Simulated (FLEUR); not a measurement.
# Magnetic state of CoTe from several starts, part 2 of 3

Aim: find out whether CoTe carries moments, and which collinear order costs least.

FLEUR MaX-R8.1; PBE with U = 3.5 eV on Co d; all-electron FLAPW, Dirac cores, scalar-relativistic bands.

So far, largest spin moment in the muffin-tin sphere (μB): step 2 (order 1, typed as ferro ++) 1.42.

The database entry behind the starting cell differs from later determinations by our own check (0.1 to 0.3 % short, probably kX units), so it need not match the best structure at ambient conditions.

## 3. Order 2, typed as antiferro q=(0,1/2,0) +--+

Another pattern of signs weighs the neighbour shells otherwise.

This order needs a doubled cell of 8 atoms. The mesh is halved along the doubled vector, so that both cells sample the same points. The k list default-1 (kpts.xml, not shown) is a Γ-centred 8×4×4 mesh.

Contents of inp.xml:

```
<?xml version="1.0" encoding="UTF-8" standalone="no"?>
<fleurInput fleurInputVersion="0.39">
   <comment>
      CoTe
   </comment>
   <calculationSetup>
      <cutoffs Kmax="3.6" Gmax="10.8" GmaxXC="10.8" numbands="0"/>
      <scfLoop itmax="120" minDistance="0.0001" maxIterBroyd="15" imix="Anderson" alpha="0.05" precondParam="0.0" spinf="2.0" sdNocoIR="T"/>
      <coreElectrons ctail="T" frcor="F" kcrel="0" coretail_lmax="0"/>
      <xcFunctional name="pbe" relativisticCorrections="F"/>
      <magnetism jspins="2"/>
      <soc l_soc="F" theta="0.0" phi="0.0" spav="F"/>
      <expertModes spex="0" secvar="F"/>
      <geometryOptimization l_f="F" forcealpha="1.0" forcemix="BFGS" epsdisp="0.00001" epsforce="0.00001"/>
      <ldaU l_linMix="F" mixParam="0.05" spinf="1.0"/>
   </calculationSetup>
   <cell>
      <bzIntegration valenceElectrons="132.0" mode="hist" fermiSmearingEnergy="0.00183747">
         <kPointListSelection listName="default-1"/>
         <xi:include xmlns:xi="http://www.w3.org/2001/XInclude" href="kpts.xml"> </xi:include>
      </bzIntegration>
      <xi:include xmlns:xi="http://www.w3.org/2001/XInclude" href="sym.xml"> </xi:include>
      <bulkLattice scale="1.0">
         <bravaisMatrix>
            <row-1>    7.3434757201955998     0.0000000000000000     0.0000000000000000</row-1>
            <row-2>   -7.3434757201955998    12.7192730515033130     0.0000000000000000</row-2>
            <row-3>    0.0000000000000000     0.0000000000000000    10.1289320278560009</row-3>
         </bravaisMatrix>
      </bulkLattice>
   </cell>
   <atomSpecies>
      <species name="Cobalt (Co3.000" element="Co" atomicNumber="27">
         <mtSphere radius="2.41" gridPoints="797" logIncrement="0.015"/>
         <atomicCutoffs lmax="10" lnonsphr="8"/>
         <electronConfig flipSpins="F">
            <coreConfig>(1s1/2) (2s1/2) (2p1/2) (2p3/2)</coreConfig>
            <valenceConfig>(3s1/2) (3p1/2) (3p3/2) (4s1/2) (3d3/2) (3d5/2)</valenceConfig>
            <stateOccupation state="(3d3/2)" spinUp="2.0" spinDown="0.8"/>
            <stateOccupation state="(3d5/2)" spinUp="3.0" spinDown="1.2"/>
         </electronConfig>
         <energyParameters s="4" p="4" d="3" f="4"/>
         <ldaU l="2" U="3.5" J="0.0" l_amf="F"/>
         <lo type="SCLO" l="0" n="3" eDeriv="0"/>
         <lo type="SCLO" l="1" n="3" eDeriv="0"/>
      </species>
      <species name="Cobalt (Co-3.000" element="Co" atomicNumber="27">
         <mtSphere radius="2.41" gridPoints="797" logIncrement="0.015"/>
         <atomicCutoffs lmax="10" lnonsphr="8"/>
         <electronConfig flipSpins="F">
            <coreConfig>(1s1/2) (2s1/2) (2p1/2) (2p3/2)</coreConfig>
            <valenceConfig>(3s1/2) (3p1/2) (3p3/2) (4s1/2) (3d3/2) (3d5/2)</valenceConfig>
            <stateOccupation state="(3d3/2)" spinUp="0.8" spinDown="2.0"/>
            <stateOccupation state="(3d5/2)" spinUp="1.2" spinDown="3.0"/>
         </electronConfig>
         <energyParameters s="4" p="4" d="3" f="4"/>
         <ldaU l="2" U="3.5" J="0.0" l_amf="F"/>
         <lo type="SCLO" l="0" n="3" eDeriv="0"/>
         <lo type="SCLO" l="1" n="3" eDeriv="0"/>
      </species>
      <species name="Tellurium (Te)" element="Te" atomicNumber="52">
         <mtSphere radius="2.41" gridPoints="797" logIncrement="0.016"/>
         <atomicCutoffs lmax="10" lnonsphr="8"/>
         <electronConfig flipSpins="F">
            <coreConfig>(1s1/2) (2s1/2) (2p1/2) (2p3/2) (3s1/2) (3p1/2) (3p3/2) (4s1/2) (3d3/2) (3d5/2) (4p1/2) (4p3/2)</coreConfig>
            <valenceConfig>(5s1/2) (4d3/2) (4d5/2) (5p1/2) (5p3/2)</valenceConfig>
            <stateOccupation state="(5p1/2)" spinUp="0.666667" spinDown="0.666667"/>
            <stateOccupation state="(5p3/2)" spinUp="1.333333" spinDown="1.333333"/>
         </electronConfig>
         <energyParameters s="5" p="5" d="5" f="4"/>
         <lo type="SCLO" l="2" n="4" eDeriv="0"/>
      </species>
   </atomSpecies>
   <atomGroups>
      <atomGroup species="Cobalt (Co3.000">
         <relPos label="                   1">.0000000000 .0000000000 .0000000000</relPos>
         <relPos label="                   4">.0000000000 1.000/2.000 1.000/2.000</relPos>
         <force calculate="T" relaxXYZ="TTT"/>
      </atomGroup>
      <atomGroup species="Cobalt (Co-3.000">
         <relPos label="                   2">.0000000000 1.000/2.000 .0000000000</relPos>
         <relPos label="                   3">.0000000000 .0000000000 1.000/2.000</relPos>
         <force calculate="T" relaxXYZ="TTT"/>
      </atomGroup>
      <atomGroup species="Tellurium (Te)">
         <relPos label="                   5">1.000/3.000 1.000/3.000 1.000/4.000</relPos>
         <relPos label="                   6">1.000/3.000 -1.000/6.000 1.000/4.000</relPos>
         <relPos label="                   7">-1.000/3.000 1.000/6.000 -1.000/4.000</relPos>
         <relPos label="                   8">-1.000/3.000 -1.000/3.000 -1.000/4.000</relPos>
         <force calculate="T" relaxXYZ="TTT"/>
      </atomGroup>
   </atomGroups>
   <output dos="F" band="F" slice="F">
      <bandDOS minEnergy="-.5*Htr" maxEnergy="0.5*Htr" sigma="0.015" storeEVData="T"/>
      <plotting iplot="0" polar="F">
         <plot TwoD="T" vec1="  1.0  0.0  0.0" vec2="  0.0  1.0  0.0" vec3="  0.0  0.0  1.0" zero="  0.0  0.0  0.0" file="plot"/>
      </plotting>
      <moessbauerParams electricFieldGradient="F" isomerShift="F" coreHyperfine="F" valenceHyperfine="F"/>
   </output>
</fleurInput>
```

Contents of crystal.txt:

```
CoTe
&input film=F cartesian=F /
3.88600000000  0.00000000000  0.00000000000
-3.88600000000  6.73074943820  0.00000000000
0.00000000000  0.00000000000  5.36000000000
1.8897261246
1.0 1.0 1.0

8
27 0.00000000000  0.00000000000  0.00000000000 : 3.000
27 0.00000000000  0.50000000000  0.00000000000 : -3.000
27 0.00000000000  0.00000000000  0.50000000000 : -3.000
27 0.00000000000  0.50000000000  0.50000000000 : 3.000
52 0.33333333338  0.33333333338  0.25000000000
52 0.33333333338  0.83333333338  0.25000000000
52 0.66666666662  0.16666666662  0.75000000000
52 0.66666666662  0.66666666662  0.75000000000

&kpt div1=8 div2=4 div3=4 gamma=T /
```

Run with:

```
> OMP_NUM_THREADS=1 inpgen -f crystal.txt > inpgen.log  # inp.xml is then edited as shown
> OMP_NUM_THREADS=1 mpirun -n 8 fleur_MPI > fleur.log
```

What it wrote:

```text
[banner, memory and clock lines left out]
Welcome to FLEUR        (www.flapw.de)
      MaX-Release 8.1          (www.max-centre.eu)

 ========== k-point set info ==========
 Selected k-point list: default-1
 k-point list type: mesh
 0 x 0 x 0
 Number of k points: 56

 ------------Calculation Setup---------------------------
 Number of PE/node        :            8
 Number of OMP-threads    :            1
 k-points in parallel     :            8
 pe's per k-point         :            1
 No of k-point loops      :            7
 Eigenvalue solver        :       lapack
 Number of basis functions:          856
 Approximate size of matrices (H+S) per k-point:         0.011 GB
 no density matrix found ... skipping LDA+U
 Reset of history
 Iteration:     1   Distance:      40.87148025 me/bohr^3
 Iteration:     2   Distance:      36.57454733 me/bohr^3
 Iteration:     3   Distance:      31.33146036 me/bohr^3
 Iteration:     4   Distance:      25.41547676 me/bohr^3
 Iteration:     5   Distance:      15.24463105 me/bohr^3
 Iteration:     6   Distance:       6.03277632 me/bohr^3
 Iteration:     7   Distance:       3.94760254 me/bohr^3
 Iteration:     8   Distance:       2.17724872 me/bohr^3
 Iteration:     9   Distance:       1.51731326 me/bohr^3
 Iteration:    10   Distance:       1.27311170 me/bohr^3
[... 16 iterations left out ...]
 Iteration:    27   Distance:       0.00145500 me/bohr^3
 Iteration:    28   Distance:       0.00118784 me/bohr^3
 Iteration:    29   Distance:       0.00060076 me/bohr^3
 Iteration:    30   Distance:       0.00050003 me/bohr^3
 Iteration:    31   Distance:       0.00049212 me/bohr^3
 Iteration:    32   Distance:       0.00037570 me/bohr^3
 Iteration:    33   Distance:       0.00028153 me/bohr^3
 Iteration:    34   Distance:       0.00016730 me/bohr^3
 Iteration:    35   Distance:       0.00012055 me/bohr^3
 Iteration:    36   Distance:       0.00005120 me/bohr^3

 ********************************************************************
 Run finished successfully
 Stop message:
   all done
 ********************************************************************

--- out.xml (last complete iteration) ---
<iteration numberForCurrentRun="   36" overallNumber="   36">
         [... left out ...]
         <bandgap value="0.0000000006" units="eV"/>
         <sumValenceSingleParticleEnergies value="-92.8625455326" units="Htr"/>
         <FermiEnergy value="0.3749521653" units="Htr"/>
         <valenceDensity>
            <mtCharges spin="1">
               <mtCharge atomType="1" total="8.9410718" s="1.2020566" p="3.2223959" d="4.4993635" f="0.0141937"/>
               <mtCharge atomType="2" total="7.4498800" s="1.1873277" p="3.2217100" d="3.0233430" f="0.0141727"/>
               <mtCharge atomType="3" total="6.7358044" s="0.6850479" p="1.0103170" d="5.0230044" f="0.0142388"/>
            </mtCharges>
            <mtCharges spin="2">
               <mtCharge atomType="1" total="7.4498800" s="1.1873277" p="3.2217100" d="3.0233430" f="0.0141727"/>
               <mtCharge atomType="2" total="8.9410718" s="1.2020566" p="3.2223959" d="4.4993635" f="0.0141937"/>
               <mtCharge atomType="3" total="6.7358044" s="0.6850479" p="1.0103170" d="5.0230044" f="0.0142388"/>
            </mtCharges>
            <spinDependentCharge spin="1" total="66.0000000" interstitial="6.2748790" mtSpheres="59.7251210"/>
            <spinDependentCharge spin="2" total="66.0000000" interstitial="6.2748790" mtSpheres="59.7251210"/>
            <totalCharge value="132.0000000000"/>
         </valenceDensity>
         [... left out ...]
         <magneticMomentsInMTSpheres units="muBohr">
            <globalMagMoment atomType="1" vec="0.00000   0.00000   1.49119"/>
            <localMagMoment atomType="1" vec="0.00000   0.00000   1.49119"/>
            <globalMagMoment atomType="2" vec="0.00000   0.00000  -1.49119"/>
            <localMagMoment atomType="2" vec="0.00000   0.00000  -1.49119"/>
            <globalMagMoment atomType="3" vec="0.00000   0.00000   0.00000"/>
            <localMagMoment atomType="3" vec="0.00000   0.00000   0.00000"/>
         </magneticMomentsInMTSpheres>
         [... left out ...]
         <totalEnergy value="   -32761.1772107917" units="Htr">
            <sumOfEigenvalues value="   -19686.4434918335">
               <coreElectrons value="-19593.5809463008"/>
               <valenceElectrons value="-92.8625455326"/>
            </sumOfEigenvalues>
            <densityCoulombPotentialIntegral value="-52864.4815713866"/>
            <densityEffectivePotentialIntegral value="-54095.3462923868"/>
            <chargeDenXCDenIntegral value="-944.1813333278"/>
            <FockExchangeEnergyValence value="0.0000000000"/>
            <FockExchangeEnergyCore value="0.0000000000"/>
         [... left out ...]
            <dftUCorrection value="-1.6353603461"/>
            <tkbTimesEntropy value="0.0005855658"/>
            <freeEnergy value="-32761.1777963575"/>
            <extrapolationTo0K value="-32761.1775035746"/>
         </totalEnergy>
         [... left out ...]
         <ldaUDensityMatrixConvergence>
            <distance spin="1" distance="0.000007"/>
            <distance spin="2" distance="0.000007"/>
         </ldaUDensityMatrixConvergence>
         <densityConvergence units="me/bohr^3">
            <chargeDensity spin="1" distance="0.0000334431"/>
            <chargeDensity spin="2" distance="0.0000334444"/>
            <overallChargeDensity distance="0.0000511971"/>
            <spinDensity distance="0.0000430441"/>
         </densityConvergence>
      </iteration>
```

Run time: 5.2 min. Hardware: 8 MPI ranks of Arm Neoverse V2, shared host; peak memory 1.2 GiB; 42 min of CPU time.

Spin moment in the muffin-tin sphere by atom:

| atom | spin moment in the muffin-tin sphere (μB) |
| --- | --- |
| Co1 | 1.49 |
| Co2 | -1.49 |
| Co3 | -1.49 |
| Co4 | 1.49 |
| Te5 | 0.00 |
| Te6 | 0.00 |
| Te7 | 0.00 |
| Te8 | 0.00 |

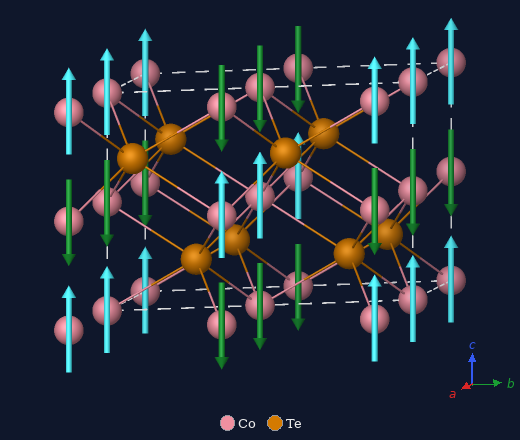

Spin moment in the muffin-tin sphere as arrows, the longest 1.49 μB. Up and down stand for the sign. Arrows give size and sign along the axis of quantisation, drawn up and down the page. The two directions have two colours. Bonds to atoms that aren't drawn are left out. 2×1×1 cells are drawn. Some periodic images of atoms are drawn too.

Read from the output:

- free energy: -891477.0629 eV
- program's band gap on this mesh (in a metal only a level spacing): 6.00e-10 eV
- magnetization: 0 μB
- final state: antiferromagnetic

It lies 18.8 meV a seeded atom over the first start, and its largest moment is 1.49 μB against 1.42 μB.

## 4. Order 3, typed as antiferro +-

Another pattern of signs weighs the neighbour shells otherwise.

The k list default-1 (kpts.xml, not shown) is a Γ-centred 8×8×4 mesh.

Changes to inp.xml since step 3:

```diff
@@ -17,3 +17,3 @@
    <cell>
-      <bzIntegration valenceElectrons="132.0" mode="hist" fermiSmearingEnergy="0.00183747">
+      <bzIntegration valenceElectrons="66.0" mode="hist" fermiSmearingEnergy="0.00183747">
          <kPointListSelection listName="default-1"/>
@@ -25,3 +25,3 @@
             <row-1>    7.3434757201955998     0.0000000000000000     0.0000000000000000</row-1>
-            <row-2>   -7.3434757201955998    12.7192730515033130     0.0000000000000000</row-2>
+            <row-2>   -3.6717378600977999     6.3596365257516565     0.0000000000000000</row-2>
             <row-3>    0.0000000000000000     0.0000000000000000    10.1289320278560009</row-3>
@@ -75,3 +75,2 @@
          <relPos label="                   1">.0000000000 .0000000000 .0000000000</relPos>
-         <relPos label="                   4">.0000000000 1.000/2.000 1.000/2.000</relPos>
          <force calculate="T" relaxXYZ="TTT"/>
@@ -79,4 +78,3 @@
       <atomGroup species="Cobalt (Co-3.000">
-         <relPos label="                   2">.0000000000 1.000/2.000 .0000000000</relPos>
-         <relPos label="                   3">.0000000000 .0000000000 1.000/2.000</relPos>
+         <relPos label="                   2">.0000000000 .0000000000 1.000/2.000</relPos>
          <force calculate="T" relaxXYZ="TTT"/>
@@ -84,6 +82,4 @@
       <atomGroup species="Tellurium (Te)">
-         <relPos label="                   5">1.000/3.000 1.000/3.000 1.000/4.000</relPos>
-         <relPos label="                   6">1.000/3.000 -1.000/6.000 1.000/4.000</relPos>
-         <relPos label="                   7">-1.000/3.000 1.000/6.000 -1.000/4.000</relPos>
-         <relPos label="                   8">-1.000/3.000 -1.000/3.000 -1.000/4.000</relPos>
+         <relPos label="                   3">1.000/3.000 -1.000/3.000 1.000/4.000</relPos>
+         <relPos label="                   4">-1.000/3.000 1.000/3.000 -1.000/4.000</relPos>
          <force calculate="T" relaxXYZ="TTT"/>
```

Contents of crystal.txt:

```
CoTe
&input film=F cartesian=F /
3.88600000000  0.00000000000  0.00000000000
-1.94300000000  3.36537471910  0.00000000000
0.00000000000  0.00000000000  5.36000000000
1.8897261246
1.0 1.0 1.0

4
27 0.00000000000  0.00000000000  0.00000000000 : 3.000
27 0.00000000000  0.00000000000  0.50000000000 : -3.000
52 0.33333333333  0.66666666667  0.25000000000
52 0.66666666667  0.33333333333  0.75000000000

&kpt div1=8 div2=8 div3=4 gamma=T /
```

What it wrote:

```text
[banner, memory and clock lines left out]
Welcome to FLEUR        (www.flapw.de)
      MaX-Release 8.1          (www.max-centre.eu)

 ========== k-point set info ==========
 Selected k-point list: default-1
 k-point list type: mesh
 0 x 0 x 0
 Number of k points: 40

 [... set-up left out ...]
 no density matrix found ... skipping LDA+U
 Reset of history
 Iteration:     1   Distance:      41.81723900 me/bohr^3
 Iteration:     2   Distance:      38.23906975 me/bohr^3
 Iteration:     3   Distance:      32.61615095 me/bohr^3
 Iteration:     4   Distance:      27.39331690 me/bohr^3
[...]
[... left out ...]
            <freeEnergy value="-16380.5751063177"/>
            <extrapolationTo0K value="-16380.5746866043"/>
         </totalEnergy>
         [... left out ...]
         <ldaUDensityMatrixConvergence>
            <distance spin="1" distance="0.000004"/>
            <distance spin="2" distance="0.000004"/>
         </ldaUDensityMatrixConvergence>
         <densityConvergence units="me/bohr^3">
            <chargeDensity spin="1" distance="0.0000379332"/>
            <chargeDensity spin="2" distance="0.0000374422"/>
            <overallChargeDensity distance="0.0000632772"/>
            <spinDensity distance="0.0000409596"/>
         </densityConvergence>
      </iteration>
```

Elapsed: 50 s, on 8 MPI ranks; peak memory 0.58 GiB; 6.7 min of CPU time.

Spin moment in the muffin-tin sphere by atom:

| atom | spin moment in the muffin-tin sphere (μB) |
| --- | --- |
| Co1 | 1.38 |
| Co2 | -1.38 |
| Te3 | 0.00 |
| Te4 | 0.00 |

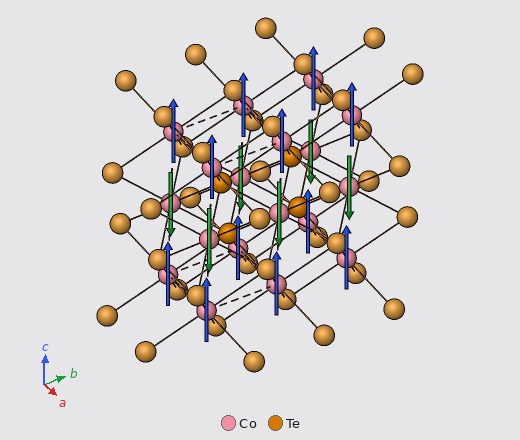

Spin moment in the muffin-tin sphere as arrows, the longest 1.38 μB. Up and down stand for the sign. Arrows give size and sign along the axis of quantisation, drawn up and down the page. The two directions have two colours. 1×2×1 cells are drawn. Some periodic images of atoms are drawn too.

Read from the output:

```
free energy                                                       : -445738.1561 eV
program's band gap on this mesh (in a metal only a level spacing) : 0.01301 eV
magnetization                                                     : 0 μB
final state                                                       : antiferromagnetic
```

It lies 206 meV a seeded atom over the first start, and its largest moment is 1.38 μB against 1.42 μB.

[end of part 2 of 3]

[Logs and program files are shortened in this print: banners, set-up blocks, solver, clock and traceback lines can be left out without a mark of their own.]

[Logs are printed without paths, hosts, clocks, repeated set-up lines and the standing remarks that a program may print on its own settings, such as how far it seeks lower states.]

[Hosts, paths, dates, database ids (printed as entryN), source tags and the programs' standing remarks are cut or masked in the printed files.]

[Where a cell is said to come from a database of computed structures, the database is the Materials Project.]
